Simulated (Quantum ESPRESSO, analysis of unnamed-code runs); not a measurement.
# Vibrations at H_i in MgO (Fm-3m) from displaced atoms (Quantum ESPRESSO), part 2 of 2

Aim: the highest vibrational modes at H_i in MgO (Fm-3m), charge 0, from forces under small displacements. Model: a cell of 54 host atoms with 1 H put in.

Quantum ESPRESSO 7.5; Quantum ESPRESSO plane-wave DFT, PBEsol, GBRV 1.5 PBEsol potentials; relaxation and finite-displacement force constants of a defect supercell.

So far: Starting point; Relaxation.

**2. Relaxation (continued)**

Level of this step: Quantum ESPRESSO plane-wave DFT, PBEsol, GBRV 1.5 PBEsol potentials; relaxation of all atoms of a defect supercell at fixed charge in a uniform background (Quantum ESPRESSO).

Step by step (22 of 43):

```
step  energy less that of the first step (eV)
   0                                   0.0000
   2                                  -6.4506
   4                                  -7.1774
   6                                  -7.3234
   8                                  -7.3885
  10                                  -7.4179
  12                                  -7.4331
  14                                  -7.4423
  16                                  -7.4490
  18                                  -7.4537
  20                                  -7.4581
  22                                  -7.4651
  24                                  -7.4746
  26                                  -7.4862
  28                                  -7.4971
  30                                  -7.5065
  32                                  -7.5125
  34                                  -7.5162
  36                                  -7.5184
  38                                  -7.5197
  40                                  -7.5203
  42                                  -7.5206
```

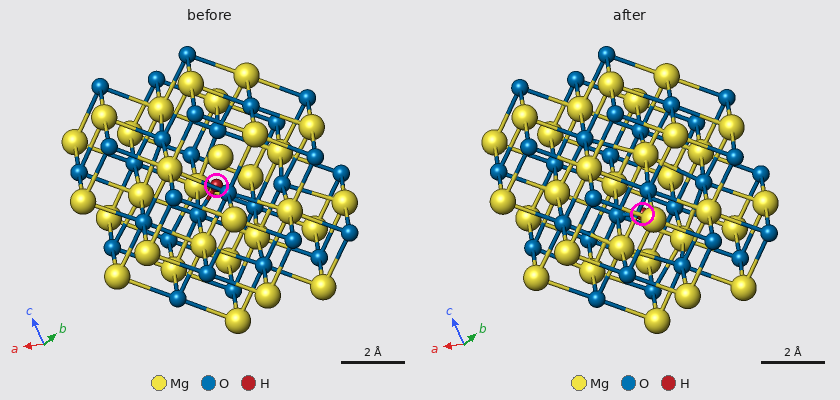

Before and after: the atoms that start within 5 Å of the centre. H55, which moves most, is ringed if it is among them. H lies hidden behind other atoms in this view.

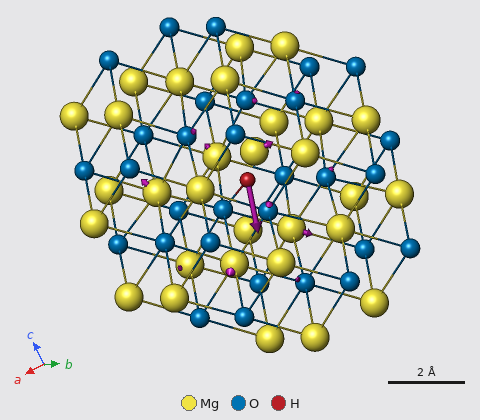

Displacements in the relaxation near the centre, exaggerated; the longest in the cell stands for 0.93 Å.

The atoms that moved most (Å):

```
atom      dx      dy      dz  length
 H55  -0.607  -0.430   0.552   0.926
Mg51   0.000   0.085   0.195   0.213
Mg33   0.046  -0.184   0.064   0.200
Mg35   0.156  -0.108  -0.002   0.189
Mg47   0.017   0.144  -0.090   0.171
 O34   0.116   0.046   0.018   0.126
Mg29   0.020   0.088  -0.073   0.116
 O30   0.035  -0.079  -0.070   0.111
```

First to last step the energy falls by 7.521 eV; the largest move, 0.93 Å, is that of H55.

**3. Displaced atoms**

Forces at +u and −u give one row of force constants by a central difference; the threshold is tighter, since small differences of forces are read.

5 atoms, the light atom and those nearest to it (O28, Mg33, Mg35, Mg51 and H55) are moved by ±0.015 Å along x, y and z, one at a time: 30 runs. The first:

The input, pw.in:

```
&CONTROL
  calculation = 'scf'
  prefix = 'pwscf'
  outdir = './tmp'
  pseudo_dir = './pseudo'
  tprnfor = .true.
  disk_io = 'low'
/
&SYSTEM
  ibrav = 0
  nat = 55
  ntyp = 3
  ecutwfc = 45
  ecutrho = 360
  nbnd = 225
  occupations = 'smearing'
  smearing = 'fd'
  degauss = 0.00073499
  nspin = 2
  starting_magnetization(1) = 0.05
  starting_magnetization(2) = 0.0833
  starting_magnetization(3) = 0.5
  tot_magnetization = 1
  nosym = .true.
/
&ELECTRONS
  conv_thr = 1d-09
  electron_maxstep = 100
  mixing_beta = 0.3
  startingpot = 'file'
  startingwfc = 'file'
/
ATOMIC_SPECIES
Mg    24.3050 mg_pbesol_v1.4.uspp.F.UPF
O     15.9990 o_pbesol_v1.2.uspp.F.UPF
H      1.0080 h_pbesol_v1.4.uspp.F.UPF
CELL_PARAMETERS angstrom
   0.0000000000    6.3223203595    6.3223203595
   6.3223203595    0.0000000000    6.3223203595
   6.3223203595    6.3223203595    0.0000000000
ATOMIC_POSITIONS crystal
Mg    -0.0010032242    0.0002346381    0.0010892007
O      0.1671232969    0.1625723909    0.1691434234
[... 13 atom lines left out ...]
O      0.1708656113    0.8247641756    0.5029059984
[... 11 atom lines left out ...]
O      0.5015319500    0.4910595263    0.5057808960
[... 1 atom line left out ...]
O      0.4988432605    0.4978865476    0.8357813961
[... 3 atom lines left out ...]
O      0.5008232250    0.8246712458    0.5029040816
Mg     0.3197189656    0.6700631439    0.6898259640
[... 19 atom lines left out ...]
H      0.4561046170    0.6286716805    0.4586208129
K_POINTS gamma
```

On the command line:

```sh
$ OMP_NUM_THREADS=1 mpirun -n 4 pw.x -in pw.in > pw.out
```

Log:

```text
[shortened: banners, details of potentials and solvers, and blank lines are left out]
[banner, memory and clock lines left out]
     gamma-point specific algorithms are used
     one sub-group per band group will be used
     bravais-lattice index     =            0
     lattice parameter (alat)  =      16.8963  a.u.
     unit-cell volume          =    3410.7987 (a.u.)^3
     number of atoms/cell      =           55
     number of atomic types    =            3
     number of electrons       =       433.00 (up: 217.00, down: 216.00)
     number of Kohn-Sham states=          225
     kinetic-energy cutoff     =      45.0000  Ry
     charge density cutoff     =     360.0000  Ry
     scf convergence threshold =      1.0E-09
     mixing beta               =       0.3000
     number of iterations used =            8  plain     mixing
     Exchange-correlation= SLA  PW   PSX  PSC
                           (   1   4  10   8   0   0   0)
     crystal axes: (cart. coord. in units of alat)
[...]
total energy              =   -4256.02495713 Ry
     estimated scf accuracy    <       0.02628127 Ry
     total magnetization       =     1.00 Bohr mag/cell
[...]
iteration # 10     ecut=    45.00 Ry     beta= 0.30
[...]
k = 0.0000 0.0000 0.0000 (  8631 PWs)   bands (ev):
   -64.4213 -64.4198 -64.4089 -64.2936 -64.2757 -64.2744 -64.1646 -64.1624
[...]
k = 0.0000 0.0000 0.0000 (  8631 PWs)   bands (ev):
   -64.4148 -64.4132 -64.4025 -64.2881 -64.2701 -64.2689 -64.1606 -64.1583
[...]
the spin up/dw Fermi energies are    12.9506   10.4515 ev
!    total energy              =   -4256.02418927 Ry
     estimated scf accuracy    <          2.6E-10 Ry
[...]
total magnetization       =     1.00 Bohr mag/cell
     absolute magnetization    =     1.04 Bohr mag/cell
     convergence has been achieved in  10 iterations
     Forces acting on atoms (cartesian axes, Ry/au):
     atom    1 type  1   force =     0.00005253   -0.00008503    0.00013409
[...]
Total force =     0.015978     Total SCF correction =     0.000058
```

Force on H55 when it is itself moved (eV/Å):

```
move       Fx       Fy       Fz
  −x   0.1866  -0.1352   0.1334
  +x  -0.1938   0.1183  -0.1184
  −y  -0.1248   0.1858  -0.1186
  +y   0.1286  -0.1916   0.1335
  −z   0.1277  -0.1344   0.1895
  +z  -0.1241   0.1178  -0.1857
```

**4. The modes**

The force constants among the moved atoms are symmetrised, corrected on the diagonal by the sum over all atoms, weighted by the masses and diagonalised.

Frequencies (cm⁻¹): 222, 292, 292, 306, 306, 318, 355, 355, 359, 359, 370, 429, 1090, 1098, 2904.

The highest, neighbours within 1.3 cm⁻¹ together:

```
mode (cm⁻¹)  modes     mostly on  share
       2904      1           H55   0.94
       1098      1           H55   0.94
       1090      1           H55   0.94
        429      1    3 Mg atoms   1.00
        370      1    3 Mg atoms   0.94
        359      2    3 Mg atoms   0.98
        355      2  O28 and 3 Mg   1.00
        318      1    3 Mg atoms   1.00
```

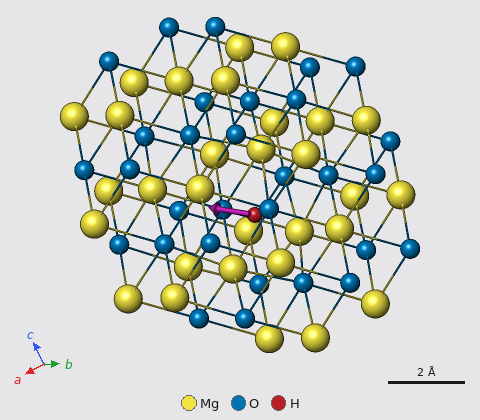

Displacements in the mode at 2904 cm⁻¹; arrows are exaggerated.

With one mass changed (modes that lie mostly on that atom and can be followed):

```
atom  new mass (u)  mode (cm⁻¹)  with the new mass (cm⁻¹)  old over new
 H55         2.014         2904                      2115         1.373
 H55         2.014         1098                       803         1.367
 H55         2.014         1090                       797         1.366
```

**5. Outcome**

```json
{
 "atoms displaced": "5",
 "highest modes": "2904, 1098, 1090, 429 cm⁻¹",
 "highest mode lies on": "H55, share 0.94"
}
```

**Reading.** The highest mode lies at 2904 cm⁻¹, with a share of 0.94 on H55. In the relaxed cell the nearest neighbours of H55 are O28 at 1.01 Å, Mg35 at 1.92 Å and Mg51 at 1.92 Å. Whether the electrons beyond those of H⁺ bind to the hydrogen or fill the cell's lowest conduction state wasn't tested here. A mass of 2.01 u on H55 moves the 2904 cm⁻¹ mode to 2115 cm⁻¹, a ratio of 1.373 against 1.414 for the atom alone on a fixed wall. The host's spectrum isn't part of this session; modes inside it are discrete here only because the other atoms are held. Limits: harmonic modes at zero temperature, one cell at the zone centre, and PBEsol's own bond lengths, which move frequencies by a few per cent; hydrogen in a bridge or a short hydrogen bond is strongly anharmonic, and modes on the outer displaced atoms depend on the cut.

[Logs are printed without paths, hosts, clocks, repeated set-up lines and the standing remarks that a program may print on its own settings, such as how far it seeks lower states.]

[Hosts, paths, dates, database ids (printed as entryN), source tags and the programs' standing remarks are cut or masked in the printed files.]
